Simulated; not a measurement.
# CdI₂: filled and empty states in two spectra

CdI₂, trigonal, space group P3̄m1 (No. 164); a = 4.286 Å and c = 29.107 Å. Calculated with the PBEsol functional (a plane-wave cutoff of 420 eV and 6 × 6 × 1 k-points); the density of states was taken on 12 × 12 × 2 k-points. Each shell's density of states is weighted with its atomic cross section and its angular factor (unpolarised light, analyser at 90°) and broadened (Gaussian of 0.35 eV, Lorentzian of 0.05 eV growing by 0.03 eV per eV of depth). The inverse spectrum is the broadened density of empty states without matrix elements.

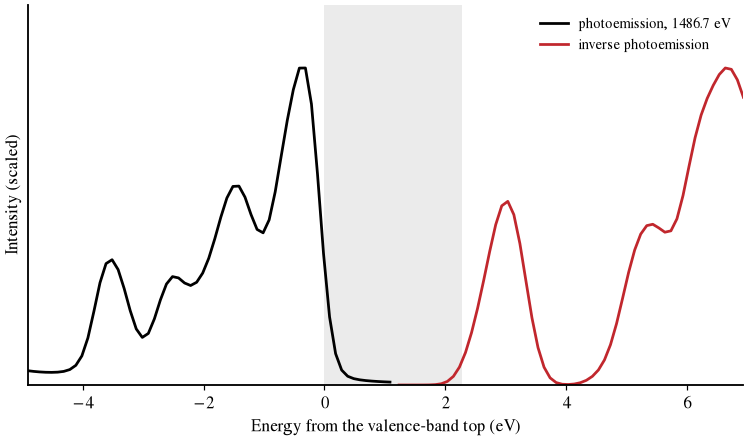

The levels leave a gap of 2.3 eV (shaded). Read at a tenth of each curve's maximum in the plot, the two spectra stand 2.2 eV apart: broadening carries the photoemission edge 0.2 eV into the gap. By the density of states the highest filled states are nearly all I 5p (97 %); the lowest empty ones are a mix of Cd 5s (51 %) and I 5p (38 %).

PBEsol as a rule gives too small a gap. Spin–orbit coupling is left out; with I it would split and shift some states.

Run time: 35 s on 4 threads of Intel Xeon Platinum 8488C (Sapphire Rapids), shared host (SCF, fields at the nuclei and DOS, PBEsol, CdI2, 12 atoms, k-mesh 6×6×1, cutoff 420 eV, dense mesh 12×12×2).
